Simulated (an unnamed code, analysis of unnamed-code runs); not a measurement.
# Preparing LiLaO2 (P2_1/c) as a host crystal, part 3 of 3

Aim: the runs on the perfect crystal LiLaO2 (P2_1/c) that a defect calculation needs first.

unnamed code; plane-wave PAW DFT, PBEsol; single point of the host's primitive cell on a dense mesh (the session's first sound run).

So far: Set-up; Primitive cell on a dense mesh; Self-consistent run; Defect free supercell relaxed from its symmetric sites.

### Step 5. Defect free supercell relaxed from displaced atoms

This step: plane-wave PAW DFT, PBEsol; relaxation of the defect-free supercell from random displacements, a test of the host's stability (unnamed code).

The input, pristine.rattled/input.yaml:

```yaml
crystal:
  lattice:
    - [-7.1017238302, 6.1586925744, 5.6763995422]
    - [4.5578507268, -6.1586925744, 5.7224279461]
    - [7.1017238302, 6.1586925744, -5.6763995422]
  atoms:
    - { symbol: Li, position: [0.3357045167, 0.3238903036, 0.3472258937] }
    - { symbol: Li, position: [0.3357045167, 0.8238903036, 0.8472258937] }
    - { symbol: Li, position: [0.8357045167, 0.3238903036, 0.8472258937] }
    - { symbol: Li, position: [0.8357045167, 0.8238903036, 0.3472258937] }
    - { symbol: Li, position: [0.0233355901, 0.4261096964, 0.2618142131] }
    - { symbol: Li, position: [0.0233355901, 0.9261096964, 0.7618142131] }
    - { symbol: Li, position: [0.5233355901, 0.4261096964, 0.7618142131] }
    - { symbol: Li, position: [0.5233355901, 0.9261096964, 0.2618142131] }
    - { symbol: Li, position: [0.1642954833, 0.1761096964, 0.6527741063] }
    - { symbol: Li, position: [0.1642954833, 0.6761096964, 0.1527741063] }
    - { symbol: Li, position: [0.6642954833, 0.1761096964, 0.1527741063] }
    - { symbol: Li, position: [0.6642954833, 0.6761096964, 0.6527741063] }
    - { symbol: Li, position: [0.4766644099, 0.0738903036, 0.7381857869] }
    - { symbol: Li, position: [0.4766644099, 0.5738903036, 0.2381857869] }
    - { symbol: Li, position: [0.9766644099, 0.0738903036, 0.2381857869] }
    - { symbol: Li, position: [0.9766644099, 0.5738903036, 0.7381857869] }
    - { symbol: La, position: [0.3134685353, 0.497877462, 0.6140317923] }
    - { symbol: La, position: [0.3134685353, 0.997877462, 0.1140317923] }
    - { symbol: La, position: [0.8134685353, 0.497877462, 0.1140317923] }
    - { symbol: La, position: [0.8134685353, 0.997877462, 0.6140317923] }
    - { symbol: La, position: [0.1161543303, 0.252122538, 0.0655910733] }
    - { symbol: La, position: [0.1161543303, 0.752122538, 0.5655910733] }
    - { symbol: La, position: [0.6161543303, 0.252122538, 0.5655910733] }
    - { symbol: La, position: [0.6161543303, 0.752122538, 0.0655910733] }
    - { symbol: La, position: [0.1865314647, 0.002122538, 0.3859682077] }
    - { symbol: La, position: [0.1865314647, 0.502122538, 0.8859682077] }
    - { symbol: La, position: [0.6865314647, 0.002122538, 0.8859682077] }
    - { symbol: La, position: [0.6865314647, 0.502122538, 0.3859682077] }
    - { symbol: La, position: [0.3838456697, 0.247877462, 0.9344089267] }
    - { symbol: La, position: [0.3838456697, 0.747877462, 0.4344089267] }
    - { symbol: La, position: [0.8838456697, 0.247877462, 0.4344089267] }
    - { symbol: La, position: [0.8838456697, 0.747877462, 0.9344089267] }
    - { symbol: O, position: [0.127293137, 0.0525047128, 0.1646935255] }
    - { symbol: O, position: [0.127293137, 0.5525047128, 0.6646935255] }
    - { symbol: O, position: [0.627293137, 0.0525047128, 0.6646935255] }
    - { symbol: O, position: [0.627293137, 0.5525047128, 0.1646935255] }
    - { symbol: O, position: [0.1121888127, 0.1974952872, 0.8247884242] }
    - { symbol: O, position: [0.1121888127, 0.6974952872, 0.3247884242] }
    - { symbol: O, position: [0.6121888127, 0.1974952872, 0.3247884242] }
    - { symbol: O, position: [0.6121888127, 0.6974952872, 0.8247884242] }
    - { symbol: O, position: [0.372706863, 0.4474952872, 0.8353064745] }
    - { symbol: O, position: [0.372706863, 0.9474952872, 0.3353064745] }
    - { symbol: O, position: [0.872706863, 0.4474952872, 0.3353064745] }
    - { symbol: O, position: [0.872706863, 0.9474952872, 0.8353064745] }
    - { symbol: O, position: [0.3878111873, 0.3025047128, 0.1752115758] }
    - { symbol: O, position: [0.3878111873, 0.8025047128, 0.6752115758] }
    - { symbol: O, position: [0.8878111873, 0.3025047128, 0.6752115758] }
    - { symbol: O, position: [0.8878111873, 0.8025047128, 0.1752115758] }
    - { symbol: O, position: [0.0832827136, 0.1849989627, 0.4713077716] }
    - { symbol: O, position: [0.0832827136, 0.6849989627, 0.9713077716] }
    - { symbol: O, position: [0.5832827136, 0.1849989627, 0.9713077716] }
    - { symbol: O, position: [0.5832827136, 0.6849989627, 0.4713077716] }
    - { symbol: O, position: [0.2863088089, 0.0650010373, 0.6482837509] }
    - { symbol: O, position: [0.2863088089, 0.5650010373, 0.1482837509] }
    - { symbol: O, position: [0.7863088089, 0.0650010373, 0.1482837509] }
    - { symbol: O, position: [0.7863088089, 0.5650010373, 0.6482837509] }
    - { symbol: O, position: [0.4167172864, 0.3150010373, 0.5286922284] }
    - { symbol: O, position: [0.4167172864, 0.8150010373, 0.0286922284] }
    - { symbol: O, position: [0.9167172864, 0.3150010373, 0.0286922284] }
    - { symbol: O, position: [0.9167172864, 0.8150010373, 0.5286922284] }
    - { symbol: O, position: [0.2136911911, 0.4349989627, 0.3517162491] }
    - { symbol: O, position: [0.2136911911, 0.9349989627, 0.8517162491] }
    - { symbol: O, position: [0.7136911911, 0.4349989627, 0.8517162491] }
    - { symbol: O, position: [0.7136911911, 0.9349989627, 0.3517162491] }
basis:
  ecutwfc: 420
  xc_grid: 2
hamiltonian:
  xc: pbesol
kpoints:
  mp_grid: { grid: [1, 1, 1] }
scf:
  occupations: { method: fermi_dirac, width: 0.01 }
  max_iter: 80
output:
  forces: true
relax:
  f_tol: 0.01
  max_steps: 120
  random_displacement: { amplitude: 0.08, seed: 9745 }
checkpoint:
  write: "../pristine.rattled.run"
  compress: false
  write_wavefunctions: false
  write_every: 100000
```

On the command line:

```bash
$ dft run input.yaml --threads 4 --pin off --max-ram 7536MiB --backend cpu --events-out ev --progress --plain --runs-dir out
```

Numbers of over 12 decimals in the logs are rounded to 6 here.

The program printed:

```text
[...]
Crystal: 64 atoms, lattice volume = 819.245 Å³
Basis set: ecut = 420 eV, 16015 PW (Γ), exchange–correlation on 150×128×150 points (8 copies of the dense FFT grid, shifted against one another)
Bands: 272, of which v1, the nominal top of the filled ones, is band 208 counted from 1 (207 counted from 0)
Symmetry: 1 space group operations
k-points: 1
[...]
SCF iter   1: F=—  HF=-119875.253613 eV  |F-HF|=—  |Δ(HF+E_count)|=         —  Δρ=1.52e-2  dr2=1.71e0  ethr=1.77e-3  ⟨swp⟩=8.0  Hψ=1156  notcnv=0  defer=18
[...]
SCF iter   8: F=-119874.883765 eV  HF=-119874.883767 eV  |F-HF|=1.86e-6  |Δ(HF+E_count)|=   8.64e-7  Δρ=1.80e-5  dr2=2.31e-6  ethr=6.01e-10  ⟨swp⟩=4.0  Hψ=868  notcnv=0
SCF 1 converged in 8 iterations: F = -119874.883765 eV  dr2 = 2.31e-6
[...]
relax step   1: F+E_penalty+E_count = -119874.88376480 eV  Δ(F+E_penalty+E_count) = +0.000e0 eV  max|allowed force component| = 1.839e0 eV/Å  Δτ_max = 0.0000 Å  (8 SCF iters, dr2 threshold 2.50e-6 eV, accepted)
[...]
relax step   2: F+E_penalty+E_count = -119874.89216666 eV  Δ(F+E_penalty+E_count) = -8.402e-3 eV  max|allowed force component| = 2.157e0 eV/Å  Δτ_max = 0.1942 Å  (7 SCF iters, dr2 threshold 1.00e-4 eV, accepted)
relax step   3: F+E_penalty+E_count = -119876.51452488 eV  Δ(F+E_penalty+E_count) = -1.622e0 eV  max|allowed force component| = 7.471e-2 eV/Å  Δτ_max = 0.1288 Å  (7 SCF iters, dr2 threshold 1.00e-4 eV, accepted)
relax step   4: F+E_penalty+E_count = -119876.53388244 eV  Δ(F+E_penalty+E_count) = -1.936e-2 eV  max|allowed force component| = 3.025e-2 eV/Å  Δτ_max = 0.0592 Å  (7 SCF iters, dr2 threshold 3.49e-7 eV, accepted)
SCF iter   1: F=—  HF=-119876.535287 eV  |F-HF|=—  |Δ(HF+E_count)|=         —  Δρ=5.73e-4  dr2=2.01e-3  ethr=7.02e-6  ⟨swp⟩=3.0  Hψ=511  notcnv=0  defer=57
[...]
SCF iter   7: F=-119876.535370 eV  HF=-119876.535370 eV  |F-HF|=1.05e-8  |Δ(HF+E_count)|=   1.23e-7  Δρ=1.59e-6  dr2=1.64e-8  ethr=2.40e-11  ⟨swp⟩=3.0  Hψ=863  notcnv=0
SCF 5 converged in 7 iterations: F = -119876.535370 eV  dr2 = 1.64e-8
relax step   5: F+E_penalty+E_count = -119876.53536969 eV  Δ(F+E_penalty+E_count) = -1.487e-3 eV  max|allowed force component| = 3.945e-3 eV/Å  Δτ_max = 0.0170 Å  (7 SCF iters, accepted)
SCF converged after 7 iterations
Free energy (F): -119876.535370 eV
[...]
Internal energy: -119876.535370 eV  (E = F + TS)
E sigma→0 (E₀):  -119876.535370 eV
Fermi energy:    10.642514 eV
[...]
--- Forces (eV/Å), atoms counted from 1 ---
  atom   1  Li    -0.00009121     0.00223049    -0.00242600
  atom   2  Li    -0.00109861     0.00136281    -0.00060883
  atom   3  Li    -0.00024046     0.00224109    -0.00215751
  atom   4  Li    -0.00064113     0.00094939    -0.00132564
  atom   5  Li     0.00064285     0.00214804     0.00183530
  atom   6  Li     0.00092920     0.00274978     0.00153716
  atom   7  Li    -0.00053923     0.00295862     0.00106609
  atom   8  Li     0.00083895     0.00293843     0.00088174
  atom   9  Li     0.00098680    -0.00218613     0.00142351
  atom  10  Li     0.00021601    -0.00225627     0.00204181
  atom  11  Li     0.00013003    -0.00181136     0.00140702
  atom  12  Li     0.00134917    -0.00131353     0.00032105
  atom  13  Li    -0.00091437    -0.00188352    -0.00123605
  atom  14  Li    -0.00106685    -0.00170389    -0.00071724
  atom  15  Li    -0.00090914    -0.00206404    -0.00124984
  atom  16  Li     0.00062950    -0.00259947    -0.00089999
  atom  17  La    -0.00085663    -0.00336284     0.00074374
  atom  18  La    -0.00082640    -0.00354205    -0.00118007
  atom  19  La    -0.00044314    -0.00341085     0.00070661
  atom  20  La     0.00051732    -0.00354668    -0.00053555
  atom  21  La     0.00087747    -0.00356900    -0.00126943
  atom  22  La     0.00069658    -0.00309773     0.00121328
  atom  23  La     0.00102314    -0.00316769    -0.00023564
  atom  24  La    -0.00032540    -0.00271512     0.00044048
  atom  25  La     0.00047238     0.00242238     0.00116805
  atom  26  La     0.00123292     0.00302431    -0.00080903
  atom  27  La    -0.00050387     0.00308871     0.00110672
  atom  28  La     0.00129917     0.00366626    -0.00064635
  atom  29  La    -0.00159829     0.00394473    -0.00058751
  atom  30  La     0.00102957     0.00194121    -0.00020997
  atom  31  La    -0.00072351     0.00220855    -0.00003601
  atom  32  La    -0.00073014     0.00328729    -0.00118036
  atom  33  O      0.00070230    -0.00021271     0.00217282
  atom  34  O      0.00063765     0.00028936     0.00058638
  atom  35  O     -0.00091364     0.00091630     0.00002905
  atom  36  O     -0.00033758    -0.00044564     0.00095130
  atom  37  O     -0.00016385    -0.00092309    -0.00017158
  atom  38  O     -0.00032286     0.00189891    -0.00048814
  atom  39  O     -0.00105314    -0.00047201    -0.00037867
  atom  40  O     -0.00037963     0.00013882    -0.00167831
[...]
atom  53  O      0.00006255    -0.00066649    -0.00056302
  atom  54  O     -0.00169992    -0.00129331     0.00022356
  atom  55  O     -0.00041348     0.00046012    -0.00109694
  atom  56  O     -0.00252830    -0.00123042    -0.00126234
  atom  57  O     -0.00091822     0.00101412    -0.00039096
  atom  58  O     -0.00182972     0.00157262     0.00021498
  atom  59  O     -0.00087364     0.00067779    -0.00007251
  atom  60  O     -0.00100028     0.00059826    -0.00020671
  atom  61  O      0.00098869     0.00091831     0.00123196
  atom  62  O      0.00150290     0.00015111     0.00005368
  atom  63  O     -0.00008120     0.00114220     0.00085360
  atom  64  O      0.00237626    -0.00047938     0.00052873
  max |Σ_I F_I| component: 6.91e-6 eV/Å
--- Relaxed structure (5 steps of the walk, 5 accepted, 0 SCFs on fresh bases) ---
  F+E_penalty+E_count = -119876.53536969 eV   max|allowed force component| = 3.945e-3 eV/Å
  atoms:
    - { symbol: Li, position: [0.334745, 0.323799, 0.346976] }
    - { symbol: Li, position: [0.334687, 0.823720, 0.846988] }
    - { symbol: Li, position: [0.834742, 0.323810, 0.846973] }
    - { symbol: Li, position: [0.834752, 0.823764, 0.346999] }
    - { symbol: Li, position: [0.022471, 0.425823, 0.261252] }
    - { symbol: Li, position: [0.022499, 0.925826, 0.761267] }
    - { symbol: Li, position: [0.522569, 0.426015, 0.761327] }
    - { symbol: Li, position: [0.522570, 0.925959, 0.261311] }
    - { symbol: Li, position: [0.163366, 0.175855, 0.652119] }
    - { symbol: Li, position: [0.163297, 0.675811, 0.152118] }
    - { symbol: Li, position: [0.663394, 0.175945, 0.152151] }
    - { symbol: Li, position: [0.663454, 0.676003, 0.652152] }
    - { symbol: Li, position: [0.475546, 0.073771, 0.737804] }
    - { symbol: Li, position: [0.475502, 0.573703, 0.237809] }
    - { symbol: Li, position: [0.975548, 0.073756, 0.237820] }
    - { symbol: Li, position: [0.975516, 0.573659, 0.737798] }
    - { symbol: La, position: [0.312576, 0.497581, 0.613773] }
    - { symbol: La, position: [0.312577, 0.997591, 0.113788] }
    - { symbol: La, position: [0.812565, 0.497588, 0.113760] }
    - { symbol: La, position: [0.812592, 0.997610, 0.613786] }
    - { symbol: La, position: [0.115484, 0.252033, 0.065313] }
    - { symbol: La, position: [0.115494, 0.752029, 0.565318] }
    - { symbol: La, position: [0.615481, 0.252067, 0.565327] }
    - { symbol: La, position: [0.615512, 0.752074, 0.065350] }
    - { symbol: La, position: [0.185490, 0.002032, 0.385316] }
    - { symbol: La, position: [0.185522, 0.502059, 0.885349] }
    - { symbol: La, position: [0.685474, 0.002052, 0.885320] }
    - { symbol: La, position: [0.685511, 0.502064, 0.385320] }
    - { symbol: La, position: [0.382580, 0.247593, 0.933779] }
    - { symbol: La, position: [0.382584, 0.747593, 0.433780] }
    - { symbol: La, position: [0.882594, 0.247592, 0.433792] }
    - { symbol: La, position: [0.882591, 0.747609, 0.933783] }
    - { symbol: O, position: [0.125964, 0.052116, 0.164126] }
    - { symbol: O, position: [0.125973, 0.552131, 0.664141] }
    - { symbol: O, position: [0.625954, 0.052180, 0.664129] }
    - { symbol: O, position: [0.625983, 0.552150, 0.164168] }
    - { symbol: O, position: [0.111316, 0.197488, 0.824178] }
    - { symbol: O, position: [0.111255, 0.697480, 0.324118] }
    - { symbol: O, position: [0.611315, 0.197514, 0.324186] }
    - { symbol: O, position: [0.611311, 0.697522, 0.824180] }
    - { symbol: O, position: [0.372132, 0.447507, 0.834991] }
    - { symbol: O, position: [0.372118, 0.947517, 0.334959] }
    - { symbol: O, position: [0.872082, 0.447492, 0.334929] }
    - { symbol: O, position: [0.872084, 0.947459, 0.834931] }
    - { symbol: O, position: [0.386756, 0.302155, 0.174930] }
    - { symbol: O, position: [0.386782, 0.802141, 0.674955] }
    - { symbol: O, position: [0.886756, 0.302134, 0.674940] }
    - { symbol: O, position: [0.886768, 0.802173, 0.174953] }
    - { symbol: O, position: [0.082439, 0.184877, 0.470629] }
    - { symbol: O, position: [0.082419, 0.684837, 0.970626] }
    - { symbol: O, position: [0.582433, 0.184866, 0.970599] }
    - { symbol: O, position: [0.582440, 0.684936, 0.470630] }
    - { symbol: O, position: [0.285020, 0.064713, 0.647855] }
    - { symbol: O, position: [0.285021, 0.564736, 0.147905] }
    - { symbol: O, position: [0.785051, 0.064795, 0.147886] }
    - { symbol: O, position: [0.785086, 0.564817, 0.647916] }
    - { symbol: O, position: [0.415634, 0.314774, 0.528477] }
    - { symbol: O, position: [0.415621, 0.814754, 0.028507] }
    - { symbol: O, position: [0.915632, 0.314753, 0.028459] }
    - { symbol: O, position: [0.915650, 0.814757, 0.528497] }
    - { symbol: O, position: [0.212999, 0.434858, 0.351208] }
    - { symbol: O, position: [0.213053, 0.934878, 0.851222] }
    - { symbol: O, position: [0.713012, 0.434910, 0.851220] }
    - { symbol: O, position: [0.713074, 0.934891, 0.351219] }
```

Elapsed: 28 s, on 4 threads of Intel Xeon Platinum 8375C at 2.90GHz (Ice Lake), shared host; peak memory 1.1 GiB; 96 s of CPU time.

Relaxation path:

```tsv
step	energy less that of the first step (eV)	largest force component (eV/Å)
1	0.0000	1.8389
2	-0.0084	2.1569
3	-1.6308	0.0747
4	-1.6501	0.0302
5	-1.6516	0.0039
```

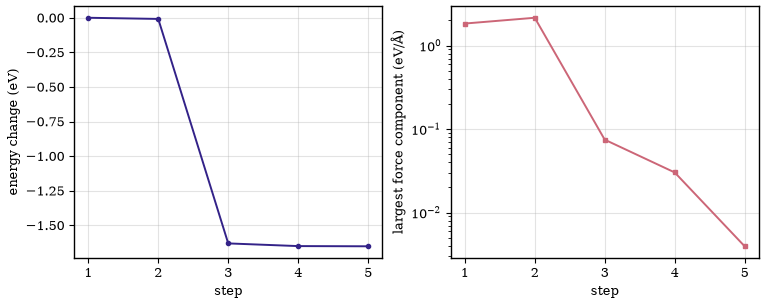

Energy and largest force along the relaxation.

The relaxation ends 26 meV an atom lower than the displaced start, with a largest force component of 0.0039 eV/Å.

### Step 6. Results

| Item | Value |
| --- | --- |
| supercell relaxed in its symmetry less the displaced and relaxed one | 0.000 eV |
| energy an atom at the zone centre alone less that on the dense mesh | 0.002 eV |

What this shows: Step 5: The energy fell by 1.652 eV from the randomly displaced start; the atoms end within 0.005 Å of the sites as typed, once the mean shift is taken out. The displaced cell ends within 0.01 eV of the symmetric one relaxed in its symmetry, so no lower structure shows in this supercell. All at zero temperature.

[Logs are printed without paths, hosts, clocks, repeated set-up lines and the standing remarks that a program may print on its own settings, such as how far it seeks lower states.]

[Hosts, paths, dates, database ids (printed as entryN), source tags and the programs' standing remarks are cut or masked in the printed files.]

[Runs of the host that timed out are not shown.]

[For some hosts the program warned that the k-mesh of the response run may be too coarse for force constants and the static dielectric constant; such warnings are not always shown.]
